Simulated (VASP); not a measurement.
# Bands of PbF₂ along high-symmetry lines, by element

Fluorocronite (PbF₂), cubic, space group Fm3̄m (No. 225); a = 5.940 Å. An LDA calculation by VASP (7 × 7 × 7 k-points). The size of the dots shows how much of each state lies on each element, as shares of the weight projected on atoms.

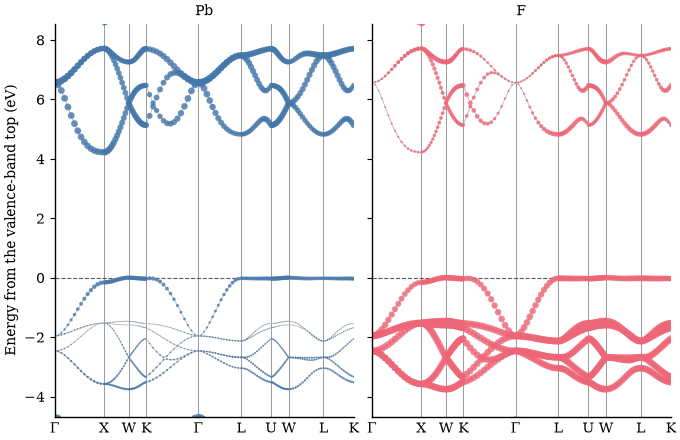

At the valence-band top, at W, 63 % of the weight lies on F and 37 % on Pb. At the conduction-band bottom, at X, 85 % of the weight lies on Pb and 15 % on F. Along this path the valence-band top lies at W and the conduction-band bottom at X. The gap between them is 4.22 eV and indirect; the smallest vertical gap is 4.38 eV, at X. LDA as a rule gives too small a gap, so the measured one is probably larger. Spin–orbit coupling is left out; with Pb in the crystal it would split and shift some of these bands, gaps included.

Run time: 28 s on 4 MPI ranks of Intel Xeon Platinum 8259CL at 2.50GHz (Skylake/Cascade Lake), shared host (VASP, SCF and bands, LDA, PbF2, 3 atoms, k-mesh 7×7×7, cutoff 520 eV).
